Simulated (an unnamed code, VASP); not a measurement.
**Mn3Si in two plane-wave programs**

Aim: how closely do two programs agree when they are given the same cell, functional and k mesh?

Main program and level: unnamed code; plane waves, with VASP 6.6.1 beside it; single point at LDA.

### Step 1. Starting point

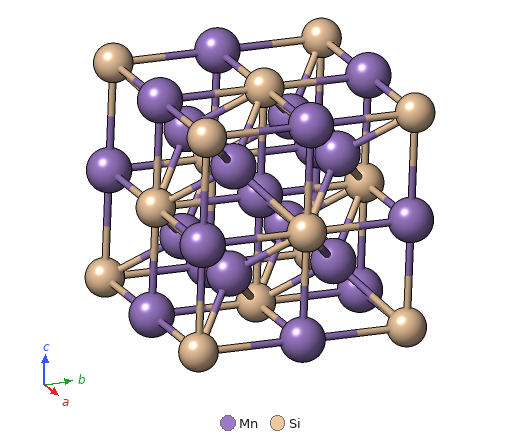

The starting structure, seen slightly off an axis (manganese light purple, silicon light orange). This picture shows the conventional cell, with its axes. Some periodic images of atoms are drawn too.

Coordinates:

```
Mn Si
1.0
     0.00000    2.86100    2.86100
     2.86100    0.00000    2.86100
     2.86100    2.86100    0.00000
Mn Si
3 1
Direct
  0.50000 0.50000 0.50000
  0.25000 0.25000 0.25000
  0.75000 0.75000 0.75000
  0.00000 0.00000 0.00000
```

### Step 2. VASP: single point, LDA

With cell and atoms fixed, the geometry can't cause a difference; cores, projectors, grids and the points listed under the comparison can.

Lines of VASP's logs that name or quote its potential files are left out.

Input file INCAR:

```
SYSTEM = Mn3Si
PREC = Accurate
ENCUT = 400
EDIFF = 1E-06
NELM = 100
ISMEAR = -1
SIGMA = 0.05
LREAL = .FALSE.
ALGO = Normal
GGA = CA
NBANDS = 36
ISPIN = 2
MAGMOM = 4 4 4 0
LASPH = .TRUE.
LMAXMIX = 4
LORBIT = 11
LWAVE = .FALSE.
LCHARG = .FALSE.
KPAR = 8
ISIF = 2
```

Input file POSCAR:

```
Mn3Si
1.0
    0.0000000000      2.8610000000      2.8610000000
    2.8610000000      0.0000000000      2.8610000000
    2.8610000000      2.8610000000      0.0000000000
Mn Si
3 1
Direct
    0.5000000000      0.5000000000      0.5000000000
    0.2500000000      0.2500000000      0.2500000000
    0.7500000000      0.7500000000      0.7500000000
    0.0000000000      0.0000000000      0.0000000000
```

Input file KPOINTS:

```
Automatic mesh
0
Gamma
7 7 7
0 0 0
```

Potentials, in the order of the species: Mn_pv and Si (PBE family, release 64).

The run is started by

```bash
mpirun -np 8 vasp_std
```

Numbers of over 12 decimals in the logs are rounded to 6 here.

The log of the run:

```text
[banner, memory and clock lines left out]
running    8 mpi-ranks, on    1 nodes
 distrk:  each k-point on    1 cores,    8 groups
 distr:  one band on    1 cores,    1 groups

 POSCAR found type information on POSCAR MnSi
 POSCAR found :  2 types and       4 ions
|                                                                             |
|           W    W    AA    RRRRR   N    N  II  N    N   GGGG   !!!           |
|           W    W   A  A   R    R  NN   N  II  NN   N  G    G  !!!           |
|           W    W  A    A  R    R  N N  N  II  N N  N  G       !!!           |
|           W WW W  AAAAAA  RRRRR   N  N N  II  N  N N  G  GGG   !            |
|           WW  WW  A    A  R   R   N   NN  II  N   NN  G    G                |
|           W    W  A    A  R    R  N    N  II  N    N   GGGG   !!!           |
|                                                                             |
|     For optimal performance we recommend to set                             |
|       NCORE = 2 up to number-of-cores-per-socket                            |
|     NCORE specifies how many cores store one orbital (NPAR=cpu/NCORE).      |
|     This setting can greatly improve the performance of VASP for DFT.       |
|     The default, NCORE=1 might be grossly inefficient on modern             |
|     multi-core architectures or massively parallel machines. Do your        |
|     Unfortunately you need to use the default for GW and RPA                |
|     calculations (for HF NCORE is supported but not extensively tested      |
|     yet).                                                                   |
|                                                                             |

|                                                                             |
|               ----> ADVICE to this user running VASP <----                  |
|                                                                             |
|     You enforced a specific xc type in the INCAR file but a different       |
|     [... a line on the potential file left out ...]
|     I HOPE YOU KNOW WHAT YOU ARE DOING!                                     |
|                                                                             |

 LDA part: xc-table for (Slater(with rela. corr.)+CA(PZ))
 , standard interpolation
 POSCAR, INCAR and KPOINTS ok, starting setup
 FFT: planning ... GRIDC
 FFT: planning ... GRID_SOFT
 FFT: planning ... GRID
 WAVECAR not read
 entering main loop
       N       E                     dE             d eps       ncg     rms          rms(c)
DAV:   1     0.439803123875E+03    0.43980E+03   -0.20235E+04  2912   0.130E+03
DAV:   2    -0.129587186094E+02   -0.45276E+03   -0.42908E+03  2884   0.406E+02
DAV:   3    -0.384475802433E+02   -0.25489E+02   -0.24699E+02  3088   0.109E+02
DAV:   4    -0.388244174576E+02   -0.37684E+00   -0.37600E+00  3116   0.136E+01
DAV:   5    -0.388307889382E+02   -0.63715E-02   -0.63713E-02  3076   0.178E+00    0.323E+01
DAV:   6    -0.414575688407E+02   -0.26268E+01   -0.28546E+01  3056   0.623E+01    0.355E+01
DAV:   7    -0.436664502039E+02   -0.22089E+01   -0.65052E+01  3008   0.505E+01    0.359E+01
DAV:   8    -0.370872247167E+02    0.65792E+01   -0.17835E+01  3044   0.343E+01    0.713E+00
DAV:   9    -0.370195945990E+02    0.67630E-01   -0.61697E-01  3080   0.668E+00    0.363E+00
DAV:  10    -0.370441675160E+02   -0.24573E-01   -0.86062E-02  3160   0.249E+00    0.331E+00
DAV:  11    -0.371211707287E+02   -0.77003E-01   -0.10004E-01  3240   0.217E+00    0.234E+00
DAV:  12    -0.371576329083E+02   -0.36462E-01   -0.37922E-02  3364   0.181E+00    0.181E+00
DAV:  13    -0.371834266583E+02   -0.25794E-01   -0.57317E-02  3596   0.213E+00    0.104E+00
DAV:  14    -0.372042337245E+02   -0.20807E-01   -0.68033E-02  3252   0.187E+00    0.785E-01
[...]
DAV:  32    -0.372318058058E+02   -0.31078E-02   -0.22845E-02  3100   0.109E+00    0.189E-01
DAV:  33    -0.372320659679E+02   -0.26016E-03   -0.96129E-04  2960   0.256E-01    0.914E-02
DAV:  34    -0.372320585805E+02    0.73874E-05   -0.17864E-04  3100   0.109E-01    0.509E-02
DAV:  35    -0.372320783978E+02   -0.19817E-04   -0.52561E-05  2992   0.658E-02    0.178E-02
DAV:  36    -0.372320726189E+02    0.57789E-05   -0.97307E-06  2388   0.262E-02    0.299E-02
DAV:  37    -0.372320771514E+02   -0.45325E-05   -0.41840E-06  1500   0.157E-02    0.157E-02
DAV:  38    -0.372320799260E+02   -0.27745E-05   -0.60833E-06  2268   0.176E-02    0.509E-03
DAV:  39    -0.372320799148E+02    0.11145E-07   -0.57853E-07  1448   0.569E-03
   1 F= -.37232080E+02 E0= -.37214071E+02  d E =-.360169E-01  mag=     1.0907
```

From OUTCAR (step 2):

```text
ion  position               nearest neighbor table
   1  0.500  0.500  0.500-   2 2.48   2 2.48   2 2.48   3 2.48   3 2.48   3 2.48   3 2.48   2 2.48
                             4 2.86   4 2.86   4 2.86   4 2.86   4 2.86   4 2.86
   2  0.250  0.250  0.250-   4 2.48   4 2.48   4 2.48   1 2.48   1 2.48   1 2.48   4 2.48   1 2.48
                             3 2.86   3 2.86   3 2.86   3 2.86   3 2.86   3 2.86
   3  0.750  0.750  0.750-   1 2.48   1 2.48   1 2.48   4 2.48   4 2.48   4 2.48   4 2.48   1 2.48
                             2 2.86   2 2.86   2 2.86   2 2.86   2 2.86   2 2.86
   4  0.000  0.000  0.000-   3 2.48   3 2.48   3 2.48   2 2.48   2 2.48   2 2.48   3 2.48   2 2.48
                             1 2.86   1 2.86   1 2.86   1 2.86   1 2.86   1 2.86

  LATTYP: Found a face centered cubic cell.
 ALAT       =     5.7220000000

 Subroutine GETGRP returns: Found 48 space group operations
 (whereof 48 operations were pure point group operations)

The static configuration has the point symmetry O_h .

 Found     20 irreducible k-points:

   k-points           NKPTS =     20   k-points in BZ     NKDIM =     20   number of bands    NBANDS=     36

   dimension x,y,z NGX =    28 NGY =   28 NGZ =   28
   dimension x,y,z NGXF=    56 NGYF=   56 NGZF=   56

   ENCUT  =  400.0 eV  29.40 Ry    5.42 a.u.   6.60  6.60  6.60*2*pi/ulx,y,z

   NELECT =      43.0000    total number of electrons

 k-points in reciprocal lattice and weights: Automatic mesh
   0.00000000  0.00000000  0.00000000       0.003
   0.14285714  0.00000000  0.00000000       0.023
   0.28571429  0.00000000  0.00000000       0.023
   0.42857143  0.00000000  0.00000000       0.023
   0.14285714  0.14285714  0.00000000       0.017
   0.28571429  0.14285714  0.00000000       0.070
   0.42857143  0.14285714  0.00000000       0.070
  -0.42857143  0.14285714  0.00000000       0.070
  -0.28571429  0.14285714  0.00000000       0.070
[...]
-0.42857143  0.42857143  0.14285714       0.070
  -0.28571429  0.42857143  0.14285714       0.070

 average (electrostatic) potential at core
       1 -64.1568       2 -63.9138       3 -63.9138       4 -78.6238

 E-fermi :   9.8885

 spin component 1
 k-point     1 :       0.0000    0.0000    0.0000
  band No.  band energies     occupation
    ...
     14       6.3074      1.00000
     15       6.3074      1.00000
     16       7.4390      1.00000
     17       7.4390      1.00000
     18       7.4390      1.00000
     19       9.9279      0.31238
     20       9.9279      0.31237
     21      10.5570      0.00000
     22      10.5570      0.00000
     23      10.5570      0.00000
    ...

 k-point     2 :       0.1429    0.0000    0.0000
  band No.  band energies     occupation
    ...
     16       7.3417      1.00000
     17       7.4285      1.00000
     18       7.4285      1.00000
     19       9.8837      0.52358
     20       9.8837      0.52357
     21      10.2305      0.00107
     22      10.3426      0.00011
     23      10.3426      0.00011
     24      11.0809      0.00000
     25      11.0809      0.00000
    ...

 k-point     3 :       0.2857    0.0000    0.0000
  band No.  band energies     occupation
    ...
     17       7.6541      1.00000
     18       7.6541      1.00000
     19       9.6957      0.97926
     20       9.6957      0.97926
     21       9.8384      0.73112
     22       9.9962      0.10388
     23       9.9962      0.10387
     24      10.8383      0.00000
     25      10.8383      0.00000
     26      11.9773      0.00000
    ...

 k-point     4 :       0.4286    0.0000    0.0000
  band No.  band energies     occupation
    ...
     19       9.4025      0.99994
     20       9.4025      0.99994
     21       9.4572      0.99982
     22       9.8219      0.79116
     23       9.8219      0.79115
     24      10.5121      0.00000
     25      10.5121      0.00000
     26      10.8127      0.00000
     27      14.3734      0.00000
     28      14.3734      0.00000
    ...

 k-point     5 :       0.1429    0.1429    0.0000
  band No.  band energies     occupation
    ...
     15       6.8130      1.00000
     16       7.2015      1.00000
     17       7.4765      1.00000
     18       7.4765      1.00000
     19       9.7622      0.92586
     20       9.9404      0.26142
     21      10.1950      0.00217
     22      10.1950      0.00217
     23      10.2937      0.00030
     24      11.0605      0.00000
    ...

 k-point     6 :       0.2857    0.1429    0.0000
  band No.  band energies     occupation
    ...
     17       7.4740      1.00000
     18       7.5773      1.00000
     19       9.5418      0.99903
     20       9.7635      0.92405
     21       9.8594      0.64123
     22       9.8902      0.49125
     23      10.0985      0.01475
     24      10.9384      0.00000
     25      10.9811      0.00000
     26      12.5209      0.00000
    ...

  Total       -7.2044440     -7.2044440     -7.2044440      0.0000000      0.0000000      0.0000000
  in kB     -246.4492408   -246.4492408   -246.4492408      0.0000000      0.0000000      0.0000000
  external PRESSURE =    -246.4492408 kB  Pullay stress =       0.0000000 kB

  energy-cutoff  :      400.00
  volume of cell :       46.84
      direct lattice vectors                 reciprocal lattice vectors
     0.000000000  2.861000000  2.861000000    -0.174764069  0.174764069  0.174764069
     2.861000000  0.000000000  2.861000000     0.174764069 -0.174764069  0.174764069
     2.861000000  2.861000000  0.000000000     0.174764069  0.174764069 -0.174764069

 POSITION                                       TOTAL-FORCE (eV/Angst)
 -----------------------------------------------------------------------------------
      2.86100      2.86100      2.86100         0.000000      0.000000      0.000000
      1.43050      1.43050      1.43050        -0.000000     -0.000000     -0.000000
      4.29150      4.29150      4.29150        -0.000000      0.000000      0.000000
      0.00000      0.00000      0.00000         0.000000      0.000000      0.000000
 -----------------------------------------------------------------------------------
    total drift:                                0.000000      0.000000      0.000000

  FREE ENERGIE OF THE ION-ELECTRON SYSTEM (eV)
  ---------------------------------------------------
  free  energy   TOTEN  =       -37.2320799148 eV

  energy  without entropy=      -37.1960630508  energy(sigma->0) =      -37.21407148

 total charge
# of ion       s       p       d       tot
------------------------------------------
    1        0.376   6.353   5.107  11.836
    2        0.336   6.351   5.251  11.938
    3        0.336   6.351   5.251  11.938
    4        0.719   0.882   0.000   1.601
--------------------------------------------------
tot          1.768  19.937  15.609  37.314

 magnetization (x)
# of ion       s       p       d       tot
------------------------------------------
    1        0.018   0.019   2.241   2.279
    2       -0.004  -0.011  -0.614  -0.629
    3       -0.004  -0.011  -0.614  -0.629
    4        0.019   0.016   0.000   0.034
--------------------------------------------------
tot          0.028   0.013   1.013   1.054

[... 6 further parts left out ...]
```

The run ends at a pressure of -24.64 GPa.

(Part 1 of 2 ends here.)

[Lines on the potential files, build, host, timing and source positions are cut from VASP's logs without a mark.]

[Logs are printed without paths, hosts, clocks, repeated set-up lines and the standing remarks that a program may print on its own settings, such as how far it seeks lower states.]

[Hosts, paths, dates, database ids (printed as entryN), source tags and the programs' standing remarks are cut or masked in the printed files.]
